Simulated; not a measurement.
# GaN (P6_3mc): V_Ga, q = +1

One charge state (+1) of a vacancy in GaN (P6_3mc), run in a cell of 72 host atoms with 1 Ga taken out.

Program: an electronic-structure code. Level of theory: plane-wave PAW DFT, r2SCAN; relaxation and single points of a defect supercell at fixed charge in a uniform background. Results are calculated unless marked as measured.

## (1) The starting structure

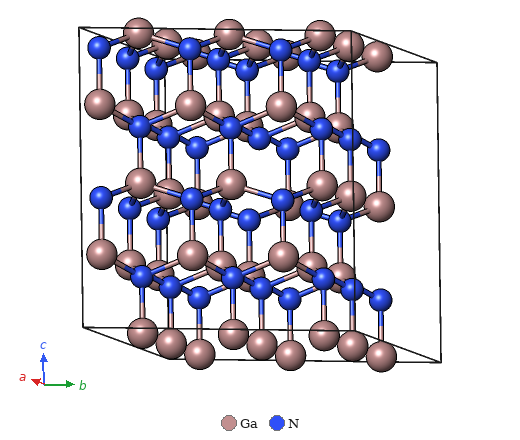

The starting structure, seen slightly off an axis (gallium pink, nitrogen blue). Some periodic images of atoms are drawn too.

The cell holds 71 atoms: 35 Ga and 36 N. Its edges and angles: a = 9.550 Å, b = 9.550 Å, c = 10.368 Å, α = 90.0°, β = 90.0°, γ = 120.0°. It derives from GaN (space group P6_3mc). Nearest the centre at fractional (0.444, 0.556, 0.500): N11 at 1.95 Å, N42 at 1.95 Å, N34 at 1.95 Å, N39 at 1.95 Å, Ga44 at 3.18 Å, Ga13 at 3.18 Å, Ga36 at 3.18 Å, Ga9 at 3.18 Å. The cell carries charge +1.

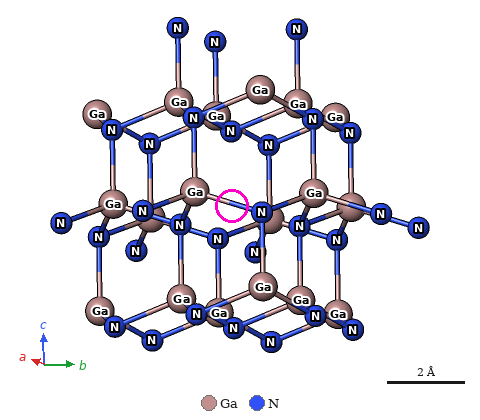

The atoms within 5 Å of the centre. A ring marks the centre wherever it is empty.

Structure file:

```xyz
71
Lattice="9.5498 0.0000 0.0000 -4.7749 8.2704 0.0000 0.0000 0.0000 10.3677" Properties=species:S:1:pos:R:3 pbc="T T T"
Ga    1.5916    0.9189    2.5873
Ga    0.0000    1.8379    5.1792
N     1.5916    0.9189    4.5405
N     0.0000    1.8379    1.9486
Ga    1.5916    0.9189    7.7711
Ga    0.0000    1.8379   10.3630
N     1.5916    0.9189    9.7243
N     0.0000    1.8379    7.1324
Ga    0.0000    3.6757    2.5873
Ga   -1.5916    4.5947    5.1792
N     0.0000    3.6757    4.5405
N    -1.5916    4.5947    1.9486
Ga    0.0000    3.6757    7.7711
Ga   -1.5916    4.5947   10.3630
N     0.0000    3.6757    9.7243
N    -1.5916    4.5947    7.1324
Ga   -1.5916    6.4325    2.5873
Ga   -3.1833    7.3515    5.1792
N    -1.5916    6.4325    4.5405
N    -3.1833    7.3515    1.9486
Ga   -1.5916    6.4325    7.7711
Ga   -3.1833    7.3515   10.3630
N    -1.5916    6.4325    9.7243
N    -3.1833    7.3515    7.1324
Ga    4.7749    0.9189    2.5873
Ga    3.1833    1.8379    5.1792
N     4.7749    0.9189    4.5405
N     3.1833    1.8379    1.9486
Ga    4.7749    0.9189    7.7711
Ga    3.1833    1.8379   10.3630
N     4.7749    0.9189    9.7243
N     3.1833    1.8379    7.1324
Ga    3.1833    3.6757    2.5873
N     3.1833    3.6757    4.5405
N     1.5916    4.5947    1.9486
Ga    3.1833    3.6757    7.7711
Ga    1.5916    4.5947   10.3630
N     3.1833    3.6757    9.7243
N     1.5916    4.5947    7.1324
Ga    1.5916    6.4325    2.5873
Ga    0.0000    7.3515    5.1792
N     1.5916    6.4325    4.5405
N     0.0000    7.3515    1.9486
Ga    1.5916    6.4325    7.7711
Ga    0.0000    7.3515   10.3630
N     1.5916    6.4325    9.7243
N     0.0000    7.3515    7.1324
Ga    7.9582    0.9189    2.5873
Ga    6.3665    1.8379    5.1792
N     7.9582    0.9189    4.5405
N     6.3665    1.8379    1.9486
Ga    7.9582    0.9189    7.7711
Ga    6.3665    1.8379   10.3630
N     7.9582    0.9189    9.7243
N     6.3665    1.8379    7.1324
Ga    6.3665    3.6757    2.5873
Ga    4.7749    4.5947    5.1792
N     6.3665    3.6757    4.5405
N     4.7749    4.5947    1.9486
Ga    6.3665    3.6757    7.7711
Ga    4.7749    4.5947   10.3630
N     6.3665    3.6757    9.7243
N     4.7749    4.5947    7.1324
Ga    4.7749    6.4325    2.5873
Ga    3.1833    7.3515    5.1792
N     4.7749    6.4325    4.5405
N     3.1833    7.3515    1.9486
Ga    4.7749    6.4325    7.7711
Ga    3.1833    7.3515   10.3630
N     4.7749    6.4325    9.7243
N     3.1833    7.3515    7.1324
```

The host's dielectric constants go in as inputs: (5.83, 5.83, 6.02) for the electrons alone, (10.10, 10.10, 11.19) with the ions, computed on the host (DFPT, PBEsol, on the r2SCAN cell), and a cell off the functional's own equilibrium shifts the ionic part.

The cell's shortest repeat is 9.5 Å.

## (2) Relaxation, r2SCAN

Each atom starts 0.05 Å or so off its site in a random direction: a symmetric start keeps its symmetry, and would miss off-centre moves and Jahn–Teller distortions. Forces are taken at one point at (¼, ¼, ¼). The cell holds 1 electron fewer than the neutral one, with a uniform background that keeps it neutral on the whole.

File qp1.relax/input.yaml:

```yaml
crystal:
  lattice:
    - [3.18327254, 0.0, 0.0]
    - [-1.59163627, 2.75679489, 0.0]
    - [0.0, 0.0, 5.18383161]
  atoms:
    - { symbol: Ga, position: [0.66666667, 0.33333333, 0.49910624] }
    - { symbol: Ga, position: [0.33333333, 0.66666667, 0.99910624] }
    - { symbol: "N", position: [0.66666667, 0.33333333, 0.87589376] }
    - { symbol: "N", position: [0.33333333, 0.66666667, 0.37589376] }
  supercell: [3, 3, 2]
  defects: [{ vacancy: 33 }]
total_charge: 1
basis:
  ecutwfc: 500
  xc_grid: 2
hamiltonian:
  xc: r2scan
  pseudopotentials: { kind: paw, paw: { folder: soft_1 } }
kpoints:
  mp_grid: { grid: [1, 1, 1], shift: [0.25, 0.25, 0.25] }
scf:
  occupations: { method: fixed }
  max_iter: 100
output:
  forces: true
  charged_corrections: { epsilon: [5.83, 5.83, 6.02], static_epsilon: [10.1, 10.1, 11.19] }
relax:
  f_tol: 0.02
  max_steps: 80
  random_displacement: { amplitude: 0.05, seed: 3556 }
checkpoint:
  write: "../qp1.relax.run"
  compress: false
  write_wavefunctions: true
  write_every: 100000
```

On the command line:

```
$ dft run input.yaml --threads 8 --pin off --max-ram 15073MiB --backend cpu --events-out ev --progress --plain --runs-dir out
```

Numbers of over 12 decimals in the logs are rounded to 6 here.

The program printed:

```text
[... repeated set-up lines and file paths are left out, and long positions are rounded to six places ...]
Engine: dft, aarch64-unknown-linux-gnu
Pseudopotentials: kind: paw
Pseudopotential: Ga, paw, valence charge 13, recommended cutoff 500 eV (meta_gga), soft_1/Ga.paw
Pseudopotential: N, paw, valence charge 5, recommended cutoff 500 eV (meta_gga), soft_1/N.paw
Functional definition: r2SCAN
  parameter k0 = 0.174
  parameter k1 = 0.065
  parameter a1 = 4.9479
  exchange = r2scan_x(k0 = k0, k1 = k1, a1 = a1)
  correlation = r2scan_c
Crystal: 71 atoms, lattice volume = 818.845 Å³
Basis set: ecut = 500 eV, 20899 PW (Γ), exchange–correlation on 144×144×160 points (8 copies of the dense FFT grid, shifted against one another)
Bands: 388, of which v1, the nominal top of the filled ones, is band 317 counted from 1 (316 counted from 0)
Symmetry: 1 space group operations
k-points: 1
Non-local potential: Ga, projectors of the file, l = 0: 2, l = 1: 2, l = 2: 3, l = 3: 1
Non-local potential: N, projectors of the file, l = 0: 2, l = 1: 2, l = 2: 1
PAW form: soft (Blöchl's): semilocal exchange-correlation on the pseudo side does not see the compensation charge
PAW frozen core: Ga, regenerated for the run's functional (the file was generated under x = pbe(κ = 0.804, μ = 0.219515), c = pbe(β = 0.066725))
PAW frozen core: N, regenerated for the run's functional (the file was generated under x = pbe(κ = 0.804, μ = 0.219515), c = pbe(β = 0.066725))
PAW one-centre angular grid: Ga, 590 points (default); XC on 160 Gauss nodes
PAW one-centre angular grid: N, 302 points (default); XC on 160 Gauss nodes
Initial density: superposition of atomic densities (chi_scale 0.1, normalization cell, long waves kept (reshape's long-wave potential 0.27 eV rms))
Initial wavefunctions: pseudopotential atomic-orbital guess
Functional: x = r2scan, c = r2scan; τ floored in thin density (d = 2e-4 eV/Å³)
SCF iter   1: F=—  HF=-146579.112746 eV  |F-HF|=—  |Δ(HF+E_count)|=         —  Δρ=1.21e-1  dr2=9.71e1  dr2_τ=9.68e0  ethr=3.10e-3  ⟨swp⟩=4.0  Hψ=1011  notcnv=0  defer=69
preconditioner: auto → Resta (q_TF=auto, 2.614 Å⁻¹)  ε∞=4.4  [insulator: Δε(μ)=0.365 eV  Ē_g=17.843 eV  n_scr=236 (ndim 8)  ℏωp=32.7 eV  f_vac=0.000  ε∞_Penn≈4.4]
SCF iter   2: F=—  HF=-146560.538356 eV  |F-HF|=—  |Δ(HF+E_count)|=    1.86e1  Δρ=6.46e-2  dr2=3.37e1  dr2_τ=2.99e0  ethr=3.10e-3  ⟨swp⟩=3.0  Hψ=744  notcnv=0  defer=69
SCF iter   3: F=—  HF=-146564.664020 eV  |F-HF|=—  |Δ(HF+E_count)|=    4.13e0  Δρ=5.39e-2  dr2=3.22e1  dr2_τ=3.05e0  ethr=3.10e-3  ⟨swp⟩=3.0  Hψ=750  notcnv=0  defer=69
SCF iter   4: F=—  HF=-146560.278177 eV  |F-HF|=—  |Δ(HF+E_count)|=    4.39e0  Δρ=2.48e-2  dr2=7.34e0  dr2_τ=2.48e-1  ethr=3.10e-3  ⟨swp⟩=2.0  Hψ=441  notcnv=0  defer=69
SCF iter   5: F=—  HF=-146560.952005 eV  |F-HF|=—  |Δ(HF+E_count)|=   6.74e-1  Δρ=3.38e-2  dr2=1.45e1  dr2_τ=8.94e-1  ethr=1.16e-3  ⟨swp⟩=3.0  Hψ=644  notcnv=0  defer=69
SCF iter   6: F=—  HF=-146559.923920 eV  |F-HF|=—  |Δ(HF+E_count)|=    1.03e0  Δρ=1.79e-2  dr2=4.39e0  dr2_τ=1.73e-1  ethr=1.16e-3  ⟨swp⟩=2.0  Hψ=611  notcnv=0  defer=69
SCF iter   7: F=—  HF=-146559.678134 eV  |F-HF|=—  |Δ(HF+E_count)|=   2.46e-1  Δρ=8.59e-3  dr2=8.45e-1  dr2_τ=3.64e-2  ethr=6.92e-4  ⟨swp⟩=2.0  Hψ=425  notcnv=0  defer=68
SCF iter   8: F=—  HF=-146559.684575 eV  |F-HF|=—  |Δ(HF+E_count)|=   6.44e-3  Δρ=6.46e-3  dr2=5.72e-1  dr2_τ=2.38e-2  ethr=1.33e-4  ⟨swp⟩=2.0  Hψ=610  notcnv=0  defer=69
SCF iter   9: F=—  HF=-146559.667534 eV  |F-HF|=—  |Δ(HF+E_count)|=   1.70e-2  Δρ=3.07e-3  dr2=1.38e-1  dr2_τ=1.61e-3  ethr=9.02e-5  ⟨swp⟩=2.0  Hψ=327  notcnv=0  defer=69
SCF iter  10: F=—  HF=-146559.664790 eV  |F-HF|=—  |Δ(HF+E_count)|=   2.74e-3  Δρ=1.94e-3  dr2=4.77e-2  dr2_τ=2.71e-3  ethr=2.17e-5  ⟨swp⟩=2.0  Hψ=338  notcnv=0  defer=69
SCF iter  11: F=—  HF=-146559.662691 eV  |F-HF|=—  |Δ(HF+E_count)|=   2.10e-3  Δρ=5.93e-4  dr2=3.94e-3  dr2_τ=4.95e-4  ethr=7.52e-6  ⟨swp⟩=2.0  Hψ=333  notcnv=0  defer=69
SCF iter  12: F=—  HF=-146559.663077 eV  |F-HF|=—  |Δ(HF+E_count)|=   3.85e-4  Δρ=3.04e-4  dr2=1.00e-3  dr2_τ=2.14e-5  ethr=6.21e-7  ⟨swp⟩=1.0  Hψ=388  notcnv=0  defer=63
SCF iter  13: F=—  HF=-146559.663048 eV  |F-HF|=—  |Δ(HF+E_count)|=   2.82e-5  Δρ=9.38e-5  dr2=9.35e-5  dr2_τ=3.87e-6  ethr=1.58e-7  ⟨swp⟩=2.0  Hψ=326  notcnv=0  defer=63
SCF iter  14: F=-146559.663046 eV  HF=-146559.663047 eV  |F-HF|=1.01e-6  |Δ(HF+E_count)|=   1.45e-6  Δρ=2.22e-5  dr2=4.05e-6  dr2_τ=3.23e-7  ethr=1.58e-9  ⟨swp⟩=3.0  Hψ=1121  notcnv=0
SCF 1 converged in 14 iterations: F = -146559.663046 eV  dr2 = 4.05e-6
  greatest PAW one-centre occupation: 0.994 electrons in one spin orbital (limit 2), on the Ga atom at site 25 (counted from 0), in its partial waves of l = 2
relax step   1: F+E_penalty+E_count = -146559.66304593 eV  Δ(F+E_penalty+E_count) = +0.000e0 eV  max|allowed force component| = 1.578e0 eV/Å  Δτ_max = 0.0000 Å  (14 SCF iters, dr2 threshold 1.00e-5 eV, accepted)
[... the SCF cycles and remarks between the steps are left out from here to the last step ...]
relax step   2: F+E_penalty+E_count = -146561.28639939 eV  Δ(F+E_penalty+E_count) = -1.623e0 eV  max|allowed force component| = 9.784e-1 eV/Å  Δτ_max = 0.1615 Å  (11 SCF iters, dr2 threshold 1.00e-4 eV, accepted)
relax step   3: F+E_penalty+E_count = -146561.85813280 eV  Δ(F+E_penalty+E_count) = -5.717e-1 eV  max|allowed force component| = 1.205e-1 eV/Å  Δτ_max = 0.0964 Å  (10 SCF iters, dr2 threshold 5.98e-5 eV, accepted)
relax step   4: F+E_penalty+E_count = -146561.85486561 eV  Δ(F+E_penalty+E_count) = +3.267e-3 eV  max|allowed force component| = 1.617e-1 eV/Å  Δτ_max = 0.0429 Å  (12 SCF iters, dr2 threshold 9.08e-7 eV, rejected (line search))
SCF iter   1: F=—  HF=-146561.851943 eV  |F-HF|=—  |Δ(HF+E_count)|=         —  Δρ=2.97e-3  dr2=4.93e-2  dr2_τ=4.30e-2  ethr=6.14e-5  ⟨swp⟩=5.0  Hψ=878  notcnv=0  defer=69
SCF iter   2: F=—  HF=-146561.878673 eV  |F-HF|=—  |Δ(HF+E_count)|=   2.67e-2  Δρ=4.20e-3  dr2=2.44e-1  dr2_τ=1.25e-2  ethr=7.78e-6  ⟨swp⟩=2.0  Hψ=710  notcnv=0  defer=69  recentre
SCF iter   3: F=—  HF=-146561.870108 eV  |F-HF|=—  |Δ(HF+E_count)|=   8.57e-3  Δρ=2.34e-3  dr2=3.92e-2  dr2_τ=1.04e-3  ethr=7.78e-6  ⟨swp⟩=2.0  Hψ=611  notcnv=0  defer=69
SCF iter   4: F=—  HF=-146561.867849 eV  |F-HF|=—  |Δ(HF+E_count)|=   2.26e-3  Δρ=1.13e-3  dr2=4.46e-3  dr2_τ=2.33e-4  ethr=6.19e-6  ⟨swp⟩=2.0  Hψ=327  notcnv=0  defer=69
SCF iter   5: F=—  HF=-146561.867851 eV  |F-HF|=—  |Δ(HF+E_count)|=   1.28e-6  Δρ=3.28e-4  dr2=1.26e-3  dr2_τ=1.10e-4  ethr=7.03e-7  ⟨swp⟩=2.0  Hψ=612  notcnv=0  defer=69
SCF iter   6: F=—  HF=-146561.867860 eV  |F-HF|=—  |Δ(HF+E_count)|=   8.99e-6  Δρ=1.78e-4  dr2=3.30e-4  dr2_τ=1.39e-5  ethr=1.99e-7  ⟨swp⟩=2.0  Hψ=326  notcnv=0  defer=63
SCF iter   7: F=—  HF=-146561.867963 eV  |F-HF|=—  |Δ(HF+E_count)|=   1.03e-4  Δρ=1.85e-4  dr2=4.25e-4  dr2_τ=2.66e-5  ethr=5.21e-8  ⟨swp⟩=2.0  Hψ=608  notcnv=0  defer=63
SCF iter   8: F=—  HF=-146561.867971 eV  |F-HF|=—  |Δ(HF+E_count)|=   8.05e-6  Δρ=8.96e-5  dr2=7.79e-5  dr2_τ=2.79e-6  ethr=5.21e-8  ⟨swp⟩=2.0  Hψ=334  notcnv=0  defer=63
SCF iter   9: F=—  HF=-146561.868464 eV  |F-HF|=—  |Δ(HF+E_count)|=   4.93e-4  Δρ=4.71e-5  dr2=2.66e-5  dr2_τ=1.92e-6  ethr=1.23e-8  ⟨swp⟩=2.0  Hψ=369  notcnv=0  defer=63
SCF iter  10: F=—  HF=-146561.868462 eV  |F-HF|=—  |Δ(HF+E_count)|=   2.31e-6  Δρ=1.68e-5  dr2=2.82e-6  dr2_τ=9.07e-8  ethr=4.19e-9  ⟨swp⟩=2.0  Hψ=610  notcnv=0  defer=63
SCF iter  11: F=—  HF=-146561.868462 eV  |F-HF|=—  |Δ(HF+E_count)|=   8.70e-7  Δρ=1.58e-5  dr2=3.55e-6  dr2_τ=2.00e-7  ethr=4.45e-10  ⟨swp⟩=2.0  Hψ=609  notcnv=0  defer=63
SCF iter  12: F=—  HF=-146561.868462 eV  |F-HF|=—  |Δ(HF+E_count)|=   7.89e-9  Δρ=1.64e-5  dr2=3.94e-6  dr2_τ=1.98e-7  ethr=4.45e-10  ⟨swp⟩=2.0  Hψ=609  notcnv=0  defer=63
SCF iter  13: F=—  HF=-146561.868462 eV  |F-HF|=—  |Δ(HF+E_count)|=   1.26e-7  Δρ=4.95e-6  dr2=2.99e-7  dr2_τ=1.12e-8  ethr=4.45e-10  ⟨swp⟩=1.0  Hψ=325  notcnv=0  defer=63
SCF iter  14: F=-146561.868462 eV  HF=-146561.868462 eV  |F-HF|=1.51e-8  |Δ(HF+E_count)|=   1.41e-8  Δρ=1.41e-6  dr2=2.27e-8  dr2_τ=5.49e-10  ethr=1.58e-11  ⟨swp⟩=2.0  Hψ=1007  notcnv=0
SCF 5 converged in 14 iterations: F = -146561.868462 eV  dr2 = 2.27e-8
relax step   5: F+E_penalty+E_count = -146561.86846227 eV  Δ(F+E_penalty+E_count) = -1.033e-2 eV  max|allowed force component| = 1.966e-2 eV/Å  Δτ_max = 0.0206 Å  (14 SCF iters, accepted)
NSCF: frozen V_eff on 1 k-points
the band table was solved once a step of the walk had ended and its energy, with any forces and stress, was formed, with the checks that follow a solve (1489 applications of the Hamiltonian). They found nothing against the state; [...]
iter 1 solved again at ethr=3.56e-12 eV; its pass at ethr=3.10e-3 eV (dr2=2.26e-8 eV) is discarded
SCF iter   1: F=—  HF=-146561.868462 eV  |F-HF|=—  |Δ(HF+E_count)|=         —  Δρ=1.41e-6  dr2=2.25e-8  dr2_τ=5.51e-10  ethr=3.56e-12  ⟨swp⟩=2.0  Hψ=1285  notcnv=0
SCF iter   2: F=—  HF=-146561.868462 eV  |F-HF|=—  |Δ(HF+E_count)|=   6.20e-9  Δρ=3.02e-6  dr2=1.37e-7  dr2_τ=7.46e-9  ethr=3.55e-12  ⟨swp⟩=3.0  Hψ=993  notcnv=0  recentre
SCF iter   3: F=-146561.868462 eV  HF=-146561.868462 eV  |F-HF|=3.17e-9  |Δ(HF+E_count)|=   6.23e-9  Δρ=7.55e-7  dr2=6.39e-9  dr2_τ=3.64e-10  ethr=3.55e-12  ⟨swp⟩=1.0  Hψ=1001  notcnv=0
SCF 6 converged in 3 iterations: F = -146561.868462 eV  dr2 = 6.39e-9
NSCF: frozen V_eff on 1 k-points
the band table was solved once a step of the walk had ended and its energy, with any forces and stress, was formed, with the checks that follow a solve (1100 applications of the Hamiltonian). They found nothing against the state; [...]
SCF converged after 3 iterations
Free energy (F): -146561.868462 eV
Harris-Foulkes:  -146561.868462 eV  (|F-HF|=3.17e-9)
Internal energy: -146561.868462 eV  (E = F + TS)
E sigma→0 (E₀):  -146561.868462 eV
Fermi energy:    8.753825 eV
--- Per-component energies (eV) ---
  E_band       = -742.955938
  E_kinetic    = 8515.960414
  E_local      = -51735.378467  (includes V_loc(G=0)·N_el)
  E_nonlocal   = -1818.991259
  E_hartree    = 32412.459125
  E_xc         = -4097.811602
  E_vxc        = -4962.641246  (∫ρ·V_xc dr)
  E_paw        = -75074.722080  (= ΣΔE_a)
  E_vpaw       = -15838.765114  (= ΣTr[D̂ρ^β])
  E_aug_tail   = 0.000837  (compensation charges beyond the density's cutoff)
  E_vtau       = 271.940088  (kinetic-family band-sum trace: ∫τ·v_τ [+ j·A + Jᵃ·Aᵃ] dr)
  E_ewald      = -54739.463810
  E_core_change = -23.921620  (= ΣΔE_core)
  E_smearing   = -0.000000  (= −TS)
  E_closure    = 0.000000  (closes the sum)
  E_deformation_potential = 17.724640  (in the stress; not in F)
  Σ components = -146561.868462   (vs F -146561.868462, Δ=0.00e0)
--- Forces (eV/Å), atoms counted from 1 ---
  atom   1  Ga     0.00033198     0.00074836     0.00196042
  atom   2  Ga    -0.00493498     0.00134306    -0.00025259
  [... 6 atoms left out ...]
  atom   9  Ga    -0.00348951    -0.00450524    -0.00178396
  [... 1 atom left out ...]
  atom  11  N     -0.01210275    -0.00356144    -0.00652325
  [... 1 atom left out ...]
  atom  13  Ga     0.00763574     0.00082334    -0.00152988
  [... 19 atoms left out ...]
  atom  33  Ga     0.00300071    -0.00215092     0.00232439
  atom  34  N      0.00586937     0.00005729    -0.00574222
  [... 1 atom left out ...]
  atom  36  Ga    -0.00522907     0.00247417     0.00130596
  [... 2 atoms left out ...]
  atom  39  N     -0.00030380     0.00165771     0.01971410
  atom  40  Ga     0.00117357    -0.00042701     0.00087626
  [... 1 atom left out ...]
  atom  42  N     -0.00137305     0.00048208    -0.00218631
  [... 1 atom left out ...]
  atom  44  Ga    -0.00210883    -0.00314765    -0.00151520
  [... 27 atoms left out ...]
  max |Σ_I F_I| component: 2.83e-3 eV/Å
--- Charged-cell corrections in eV (Makov–Payne, q = +1.000 e, ε = [10.100, 10.100, 11.190]) ---
  F (periodic)     = -146561.868462  (uncorrected; the corrections below are reported, never added to it)
  E_corr1          = +0.209877  (monopole, q²α_M/2ε̄L, of the cell on which ε is isotropic)
  F Makov-Payne    = -146561.658585  (F + E_corr1; no measured alignment; for a localised charge, not one spread in a band: unchecked)
  no potential alignment in this run, which stands beside a crystal: run the host's input off dft write-host-input, and read the two finished runs by dft place-levels (neither reads a slab, a wire or a sheet, whose cell leaves a vacuum)
--- Band table (eV) ---
  k-point 0: bands = ["-7.4792", "-7.2903", "-7.2501", "-7.1842", [... 380 left out ...] "18.2177", "18.2673", "18.3255", "18.3755"]
--- Relaxed structure (5 steps of the walk, 4 accepted, 0 SCFs on fresh bases) ---
  F+E_penalty+E_count = -146561.86846227 eV   max|allowed force component| = 1.966e-2 eV/Å
  atoms:
    - { symbol: Ga, position: [0.222599, 0.111344, 0.248341] }
    - { symbol: Ga, position: [0.112803, 0.222411, 0.501137] }
    [... 6 atoms left out ...]
    - { symbol: Ga, position: [0.221776, 0.443671, 0.249809] }
    [... 1 atom left out ...]
    - { symbol: N, position: [0.196398, 0.432113, 0.432703] }
    [... 1 atom left out ...]
    - { symbol: Ga, position: [0.220622, 0.444161, 0.746822] }
    [... 19 atoms left out ...]
    - { symbol: Ga, position: [0.556405, 0.443906, 0.248847] }
    - { symbol: N, position: [0.569072, 0.432338, 0.432308] }
    [... 1 atom left out ...]
    - { symbol: Ga, position: [0.556574, 0.444455, 0.746702] }
    [... 2 atoms left out ...]
    - { symbol: N, position: [0.444941, 0.557226, 0.704677] }
    - { symbol: Ga, position: [0.556163, 0.777015, 0.250157] }
    [... 1 atom left out ...]
    - { symbol: N, position: [0.568496, 0.803219, 0.433509] }
    [... 1 atom left out ...]
    - { symbol: Ga, position: [0.557336, 0.780675, 0.747296] }
    [... 27 atoms left out ...]
```

It took 2 min on 8 threads of Arm Neoverse V2, shared host; peak memory 2.8 GiB.

[end of part 1 of 2]

[Logs are printed without paths, hosts, clocks, repeated set-up lines and the standing remarks that a program may print on its own settings, such as how far it seeks lower states.]

[Hosts, paths, dates, database ids (printed as entryN), source tags and the programs' standing remarks are cut or masked in the printed files.]

[A defect's name tells the site on which it was built; relaxed atoms can leave that site.]

[For some hosts the program warned that the k-mesh of the response run may be too coarse for force constants and the static dielectric constant; such warnings are not shown here.]
